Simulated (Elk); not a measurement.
Si

```cif
data_structure
_symmetry_space_group_name_H-M 'P 1'
_symmetry_Int_Tables_number 1
_cell_length_a 2.6205
_cell_length_b 2.6205
_cell_length_c 2.4664
_cell_angle_alpha 90.000
_cell_angle_beta 90.000
_cell_angle_gamma 120.000
_cell_volume 14.67
loop_
_atom_site_label
_atom_site_type_symbol
_atom_site_fract_x
_atom_site_fract_y
_atom_site_fract_z
_atom_site_occupancy
Si1 Si 0.00000 0.00000 0.00000 1
```

Space group P6/mmm; a structure from a database of computed crystals, not necessarily the ambient phase.

Computed with Kohn-Sham DFT of a periodic cell, PBEsol, APW+lo converged (Elk).

Q: What will maps of the electron density and electron localisation function show?

A: Si–Si (2.47 Å): ρ at the midpoint is about 0.46 e/Å³; the ELF peaks at about 0.90 between the atoms (localised, covalent bonding).

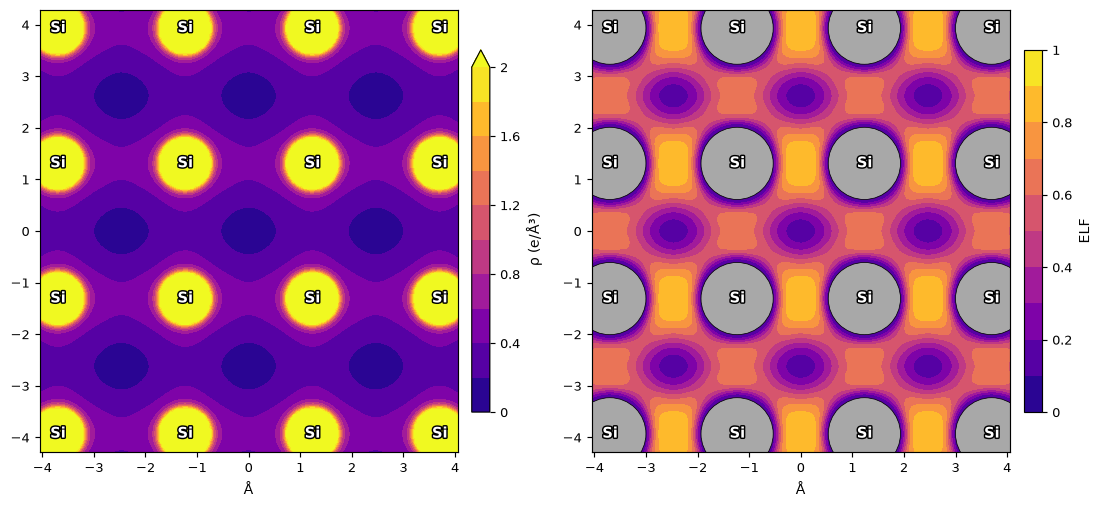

Computed electron density and electron localisation function on the (11̄0) plane of the conventional cell, in this order. Grey discs cover the atomic cores in the ELF map. 

Cost: the PBEsol single point behind this needed 9 s of wall time on 4 threads of Intel Xeon 6975P-C (Granite Rapids). The command was `OMP_NUM_THREADS=4 elk`. The host was shared with other jobs.
